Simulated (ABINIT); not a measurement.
## Run report: Mn, hubbard response calculation (part 1 of 3)

The run: hubbard response calculation of Mn (P-1, 2 atoms in the cell). Method and program: Kohn-Sham DFT of a periodic cell, PBEsol, DFT+U, JTH PAW PBE v2.0, spin-polarised (ABINIT 10.8.3).

The structure derives from a Materials Project entry.

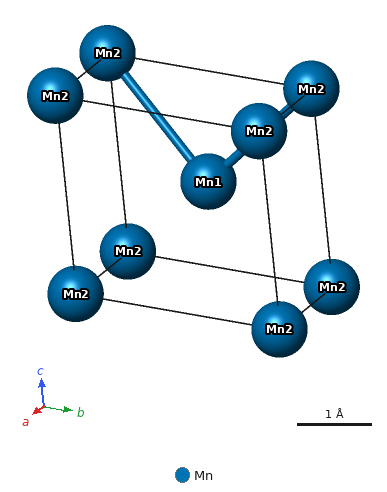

**Figure 1.** The input geometry (ball-and-stick view of the cell of the calculation, set on other vectors, seen slightly off an axis; atoms are numbered from 1 in the order of the input). An atom can appear more than once, as a periodic image.

### Input file
```
ndtset 2

pp_dirpath "./"
pseudos "Mn.GGA_PBE-JTH.xml"

structure "poscar:POSCAR"
natom 2
chkprim 0
chksymtnons 0
tolsym 1.0e-6

ecut 598.650497 eV
pawecutdg 44.0
pawxcdev 0
pawovlp 30

kptopt 2
ngkpt 6 6 4
nshiftk 1
shiftk 0.0 0.0 0.0

ixc -116133

nband 21
occopt 4
tsmear 0.1 eV

nsppol 2
spinat
     0.0000000000     0.0000000000     4.0000000000
     0.0000000000     0.0000000000    -4.0000000000
nsym 1

usepawu 1
lpawu 2
upawu 2.0 eV
jpawu 0.0 eV
dmatpuopt 3

nstep 120
tolvrs 1.0e-9

prteig 0
prtebands 0
prtden 0
prtwf 0

irdwfk 1
macro_uj 1
pawujat 1
pawujv1 -0.1 eV
pawujv2 0.1 eV
```

### File POSCAR
```
Mn
1.0
   -2.3033963000      2.3017045500      1.6644827600
    2.0015444500     -2.1705964500      0.8920683200
    2.2347315600      2.1019317200     -1.4305817000
Mn
2
Direct
    0.7464624700      0.2504543000      0.4981444500  Mn
    0.0035375300      0.9995457000      0.0018555500  Mn
```

### File gs.abi
```
pp_dirpath "./"
pseudos "Mn.GGA_PBE-JTH.xml"

structure "poscar:POSCAR"
natom 2
chkprim 0
chksymtnons 0
tolsym 1.0e-6

ecut 598.650497 eV
pawecutdg 44.0
pawxcdev 0
pawovlp 30

kptopt 2
ngkpt 6 6 4
nshiftk 1
shiftk 0.0 0.0 0.0

ixc -116133

nband 21
occopt 4
tsmear 0.1 eV

nsppol 2
spinat
     0.0000000000     0.0000000000     4.0000000000
     0.0000000000     0.0000000000    -4.0000000000
nsym 1

usepawu 1
lpawu 2
upawu 2.0 eV
jpawu 0.0 eV
dmatpuopt 3

nstep 120
tolvrs 1.0e-9

prteig 0
prtebands 0
prtden 0
```

Run on 1 thread of Arm Neoverse V1, 112 GiB of memory available, shared host.

Run as:
```bash
abinit gs.abi > log 2>&1
ln -s gso_WFK runi_DS1_WFK
ln -s gso_WFK runi_DS2_WFK
abinit run.abi > log 2>&1
lruj runo_DS1_LRUJ.nc runo_DS2_LRUJ.nc > lruj.log 2>&1
```

### Output
```
.Version 10.8.3 of ABINIT
 DATASET    1 : space group P1 (#  1); Bravais aP (primitive triclinic)
================================================================================
 Values of the parameters that define the memory need for DATASET  1.
     intxc =       0    ionmov =       0      iscf =      17    lmnmax =      18
     lnmax =       6     mgfft =      30  mpssoang =       3    mqgrid =    3001
     natom =       2  nloc_mem =       2    nspden =       2   nspinor =       1
    nsppol =       2      nsym =       1    n1xccc =       1    ntypat =       1
    occopt =       4   xclevel =       2
       mpw =         794          nfft =       24300          nkpt =          76
 PAW method is used; the additional fine FFT grid is defined by:
   mgfftf=        45    nfftf =     64800
================================================================================
================================================================================

 DATASET    2 : space group P1 (#  1); Bravais aP (primitive triclinic)
================================================================================
 Values of the parameters that define the memory need for DATASET  2.
     intxc =       0    ionmov =       0      iscf =      17    lmnmax =      18
     lnmax =       6     mgfft =      30  mpssoang =       3    mqgrid =    3001
     natom =       2  nloc_mem =       2    nspden =       2   nspinor =       1
    nsppol =       2      nsym =       1    n1xccc =       1    ntypat =       1
    occopt =       4   xclevel =       2
       mpw =         794          nfft =       24300          nkpt =          76
 PAW method is used; the additional fine FFT grid is defined by:
   mgfftf=        45    nfftf =     64800
================================================================================
================================================================================

--------------------------------------------------------------------------------
------------- Echo of variables that govern the present computation ------------
--------------------------------------------------------------------------------
 -outvars: echo values of preprocessed input variables --------
            acell      1.0000000000E+00  1.0000000000E+00  1.0000000000E+00 Bohr
              amu      5.49380500E+01
         atvshift1      -0.00367   -0.00367   -0.00367   -0.00367   -0.00367
                        -0.00367   -0.00367   -0.00367   -0.00367   -0.00367
                         0.00000    0.00000    0.00000    0.00000    0.00000
                         0.00000    0.00000    0.00000    0.00000    0.00000
         atvshift2       0.00367    0.00367    0.00367    0.00367    0.00367
                         0.00367    0.00367    0.00367    0.00367    0.00367
                         0.00000    0.00000    0.00000    0.00000    0.00000
                         0.00000    0.00000    0.00000    0.00000    0.00000
          chkprim           0
      chksymtnons           0
           diemix      4.50000000E-01
        dmatpuopt           3
             ecut      2.20000000E+01 Hartree
           irdwfk           1
                       outvar_i_n : Printing only first  50 k-points.
              ixc     -116133
           jdtset        1    2
                       outvar_i_n : Printing only first  50 k-points.
           kptopt           2
         kptrlatt        6    0    0      0    6    0      0    0    4
          kptrlen      2.55874289E+01
            lpawu           2
         macro_uj        1
            natom           2
            nband          21
        natvshift        5
           ndtset           2
            ngfft          30      27      30
          ngfftdg          45      36      40
             nkpt          76
           nspden           2
           nsppol           2
            nstep         120
             nsym           1
           ntypat           1
                       prtocc : prtvol=0, do not print more k-points.
                       1.000000  1.000000  1.000000  1.000000  1.000000  1.000000
                       1.000000  1.000000  1.000000  1.000000  1.000000  1.000000
                       1.000000  1.000000  1.000000  0.000000  0.000000  0.000000
                       0.000000  0.000000  0.000000
                       1.000000  1.000000  1.000000  1.000000  1.000000  1.000000
                       1.000000  1.000000  1.000000  1.000000  1.000000  1.000000
                       1.000000  1.000000  1.000000  0.000000  0.000000  0.000000
                       0.000000  0.000000  0.000000
                       1.000000  1.000000  1.000000  1.000000  1.000000  1.000000
                       1.000000  1.000000  1.000000  1.000000  1.000000  1.000000
                       1.000000  1.000000  1.000000  0.000000  0.000000  0.000000
                       0.000000  0.000000  0.000000
                       1.000000  1.000000  1.000000  1.000000  1.000000  1.000000
                       1.000000  1.000000  1.000000  1.000000  1.000000  1.000000
                       1.000000  1.000000  1.000000  0.000000  0.000000  0.000000
                       0.000000  0.000000  0.000000
                       1.000000  1.000000  1.000000  1.000000  1.000000  1.000000
                       1.000000  1.000000  1.000000  1.000000  1.000000  1.000000
                       1.000000  1.000000  1.000000  0.000000  0.000000  0.000000
                       0.000000  0.000000  0.000000
                       1.000000  1.000000  1.000000  1.000000  1.000000  1.000000
                       1.000000  1.000000  1.000000  1.000000  1.000000  1.000000
                       1.000000  1.000000  1.000000  0.000000  0.000000  0.000000
                       0.000000  0.000000  0.000000
                       1.000000  1.000000  1.000000  1.000000  1.000000  1.000000
                       1.000000  1.000000  1.000000  1.000000  1.000000  1.000000
                       1.000000  1.000000  1.000000  0.000000  0.000000  0.000000
                       0.000000  0.000000  0.000000
                       1.000000  1.000000  1.000000  1.000000  1.000000  1.000000
                       1.000000  1.000000  1.000000  1.000000  1.000000  1.000000
                       1.000000  1.000000  1.000000  0.000000  0.000000  0.000000
                       0.000000  0.000000  0.000000
                       1.000000  1.000000  1.000000  1.000000  1.000000  1.000000
                       1.000000  1.000000  1.000000  1.000000  1.000000  1.000000
                       1.000000  1.000000  1.000000  0.000000  0.000000  0.000000
                       0.000000  0.000000  0.000000
                       1.000000  1.000000  1.000000  1.000000  1.000000  1.000000
                       1.000000  1.000000  1.000000  1.000000  1.000000  1.000000
                       1.000000  1.000000  1.000000  0.000000  0.000000  0.000000
                       0.000000  0.000000  0.000000
                       1.000000  1.000000  1.000000  1.000000  1.000000  1.000000
                       1.000000  1.000000  1.000000  1.000000  1.000000  1.000000
                       1.000000  1.000000  1.000000  0.000000  0.000000  0.000000
                       0.000000  0.000000  0.000000
                       1.000000  1.000000  1.000000  1.000000  1.000000  1.000000
                       1.000000  1.000000  1.000000  1.000000  1.000000  1.000000
                       1.000000  1.000000  1.000000  0.000000  0.000000  0.000000
                       0.000000  0.000000  0.000000
                       1.000000  1.000000  1.000000  1.000000  1.000000  1.000000
                       1.000000  1.000000  1.000000  1.000000  1.000000  1.000000
                       1.000000  1.000000  1.000000  0.000000  0.000000  0.000000
                       0.000000  0.000000  0.000000
                       1.000000  1.000000  1.000000  1.000000  1.000000  1.000000
                       1.000000  1.000000  1.000000  1.000000  1.000000  1.000000
                       1.000000  1.000000  1.000000  0.000000  0.000000  0.000000
                       0.000000  0.000000  0.000000
                       1.000000  1.000000  1.000000  1.000000  1.000000  1.000000
                       1.000000  1.000000  1.000000  1.000000  1.000000  1.000000
                       1.000000  1.000000  1.000000  0.000000  0.000000  0.000000
                       0.000000  0.000000  0.000000
                       1.000000  1.000000  1.000000  1.000000  1.000000  1.000000
                       1.000000  1.000000  1.000000  1.000000  1.000000  1.000000
                       1.000000  1.000000  1.000000  0.000000  0.000000  0.000000
                       0.000000  0.000000  0.000000
                       1.000000  1.000000  1.000000  1.000000  1.000000  1.000000
                       1.000000  1.000000  1.000000  1.000000  1.000000  1.000000
                       1.000000  1.000000  1.000000  0.000000  0.000000  0.000000
                       0.000000  0.000000  0.000000
                       1.000000  1.000000  1.000000  1.000000  1.000000  1.000000
                       1.000000  1.000000  1.000000  1.000000  1.000000  1.000000
                       1.000000  1.000000  1.000000  0.000000  0.000000  0.000000
                       0.000000  0.000000  0.000000
                       1.000000  1.000000  1.000000  1.000000  1.000000  1.000000
                       1.000000  1.000000  1.000000  1.000000  1.000000  1.000000
                       1.000000  1.000000  1.000000  0.000000  0.000000  0.000000
                       0.000000  0.000000  0.000000
                       1.000000  1.000000  1.000000  1.000000  1.000000  1.000000
                       1.000000  1.000000  1.000000  1.000000  1.000000  1.000000
                       1.000000  1.000000  1.000000  0.000000  0.000000  0.000000
                       0.000000  0.000000  0.000000
                       1.000000  1.000000  1.000000  1.000000  1.000000  1.000000
                       1.000000  1.000000  1.000000  1.000000  1.000000  1.000000
                       1.000000  1.000000  1.000000  0.000000  0.000000  0.000000
                       0.000000  0.000000  0.000000
                       1.000000  1.000000  1.000000  1.000000  1.000000  1.000000
                       1.000000  1.000000  1.000000  1.000000  1.000000  1.000000
                       1.000000  1.000000  1.000000  0.000000  0.000000  0.000000
                       0.000000  0.000000  0.000000
                       1.000000  1.000000  1.000000  1.000000  1.000000  1.000000
                       1.000000  1.000000  1.000000  1.000000  1.000000  1.000000
                       1.000000  1.000000  1.000000  0.000000  0.000000  0.000000
                       0.000000  0.000000  0.000000
                       1.000000  1.000000  1.000000  1.000000  1.000000  1.000000
                       1.000000  1.000000  1.000000  1.000000  1.000000  1.000000
                       1.000000  1.000000  1.000000  0.000000  0.000000  0.000000
                       0.000000  0.000000  0.000000
                       1.000000  1.000000  1.000000  1.000000  1.000000  1.000000
                       1.000000  1.000000  1.000000  1.000000  1.000000  1.000000
                       1.000000  1.000000  1.000000  0.000000  0.000000  0.000000
                       0.000000  0.000000  0.000000
                       1.000000  1.000000  1.000000  1.000000  1.000000  1.000000
                       1.000000  1.000000  1.000000  1.000000  1.000000  1.000000
                       1.000000  1.000000  1.000000  0.000000  0.000000  0.000000
                       0.000000  0.000000  0.000000
                       1.000000  1.000000  1.000000  1.000000  1.000000  1.000000
                       1.000000  1.000000  1.000000  1.000000  1.000000  1.000000
                       1.000000  1.000000  1.000000  0.000000  0.000000  0.000000
                       0.000000  0.000000  0.000000
                       1.000000  1.000000  1.000000  1.000000  1.000000  1.000000
                       1.000000  1.000000  1.000000  1.000000  1.000000  1.000000
                       1.000000  1.000000  1.000000  0.000000  0.000000  0.000000
                       0.000000  0.000000  0.000000
                       1.000000  1.000000  1.000000  1.000000  1.000000  1.000000
                       1.000000  1.000000  1.000000  1.000000  1.000000  1.000000
                       1.000000  1.000000  1.000000  0.000000  0.000000  0.000000
                       0.000000  0.000000  0.000000
                       1.000000  1.000000  1.000000  1.000000  1.000000  1.000000
                       1.000000  1.000000  1.000000  1.000000  1.000000  1.000000
                       1.000000  1.000000  1.000000  0.000000  0.000000  0.000000
                       0.000000  0.000000  0.000000
                       1.000000  1.000000  1.000000  1.000000  1.000000  1.000000
                       1.000000  1.000000  1.000000  1.000000  1.000000  1.000000
                       1.000000  1.000000  1.000000  0.000000  0.000000  0.000000
                       0.000000  0.000000  0.000000
                       1.000000  1.000000  1.000000  1.000000  1.000000  1.000000
                       1.000000  1.000000  1.000000  1.000000  1.000000  1.000000
                       1.000000  1.000000  1.000000  0.000000  0.000000  0.000000
                       0.000000  0.000000  0.000000
                       1.000000  1.000000  1.000000  1.000000  1.000000  1.000000
                       1.000000  1.000000  1.000000  1.000000  1.000000  1.000000
                       1.000000  1.000000  1.000000  0.000000  0.000000  0.000000
                       0.000000  0.000000  0.000000
                       1.000000  1.000000  1.000000  1.000000  1.000000  1.000000
                       1.000000  1.000000  1.000000  1.000000  1.000000  1.000000
                       1.000000  1.000000  1.000000  0.000000  0.000000  0.000000
                       0.000000  0.000000  0.000000
                       1.000000  1.000000  1.000000  1.000000  1.000000  1.000000
                       1.000000  1.000000  1.000000  1.000000  1.000000  1.000000
                       1.000000  1.000000  1.000000  0.000000  0.000000  0.000000
                       0.000000  0.000000  0.000000
                       1.000000  1.000000  1.000000  1.000000  1.000000  1.000000
                       1.000000  1.000000  1.000000  1.000000  1.000000  1.000000
                       1.000000  1.000000  1.000000  0.000000  0.000000  0.000000
                       0.000000  0.000000  0.000000
                       1.000000  1.000000  1.000000  1.000000  1.000000  1.000000
                       1.000000  1.000000  1.000000  1.000000  1.000000  1.000000
                       1.000000  1.000000  1.000000  0.000000  0.000000  0.000000
                       0.000000  0.000000  0.000000
                       1.000000  1.000000  1.000000  1.000000  1.000000  1.000000
                       1.000000  1.000000  1.000000  1.000000  1.000000  1.000000
                       1.000000  1.000000  1.000000  0.000000  0.000000  0.000000
                       0.000000  0.000000  0.000000
                       1.000000  1.000000  1.000000  1.000000  1.000000  1.000000
                       1.000000  1.000000  1.000000  1.000000  1.000000  1.000000
                       1.000000  1.000000  1.000000  0.000000  0.000000  0.000000
                       0.000000  0.000000  0.000000
                       1.000000  1.000000  1.000000  1.000000  1.000000  1.000000
                       1.000000  1.000000  1.000000  1.000000  1.000000  1.000000
                       1.000000  1.000000  1.000000  0.000000  0.000000  0.000000
                       0.000000  0.000000  0.000000
                       1.000000  1.000000  1.000000  1.000000  1.000000  1.000000
                       1.000000  1.000000  1.000000  1.000000  1.000000  1.000000
                       1.000000  1.000000  1.000000  0.000000  0.000000  0.000000
                       0.000000  0.000000  0.000000
                       1.000000  1.000000  1.000000  1.000000  1.000000  1.000000
                       1.000000  1.000000  1.000000  1.000000  1.000000  1.000000
```

Time and hardware: the ABINIT run behind this (2 atoms in its input) took 7 min of wall time on one thread of Arm Neoverse V1. The machine was shared with other jobs, which can slow a run.
